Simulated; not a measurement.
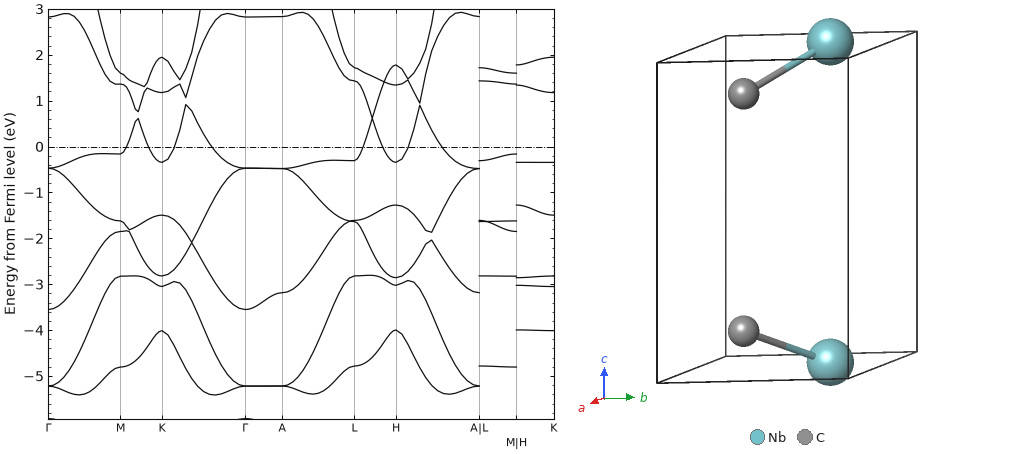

Band structure, beside the structure. Energies are counted from the Fermi level.

The material is NbC$_{2}$, space group P-6m2 (No. 187), 3 atoms in the cell; a = 3.46 Å, b = 3.46 Å, c = 5.80 Å, α = 90.00°, β = 90.00°, γ = 120.00°.

Computed with an electronic-structure code: DFT PBE, scalar-relativistic, plane waves, PAW, no spin polarisation, 18×18×8 k mesh, 420 eV cutoff, Gaussian smearing of 0.1 eV.

Q: Is there a gap at the Fermi level?

A: A metal: 1 band crosses the Fermi level along this path.

Q: On which lines of the path do bands cross the Fermi level?

A: Bands cross the Fermi level on M–K, K–Γ, L–H and H–A, and not on Γ–M, Γ–A, A–L, L–M and H–K.

Q: Which levels at Γ lie nearest to the Fermi level?

A: At Γ the nearest levels lie 0.47 eV below and 2.82 eV above the Fermi level.

The structure is an invented one, so it need not be a known or stable phase.

Timing: the PBE single point behind this (3 atoms in its input) took 34 s of wall time on one thread of AMD EPYC 9R45 (Zen 5), with a peak memory of 0.52 GiB. The host was shared with other jobs. The program was a development build.
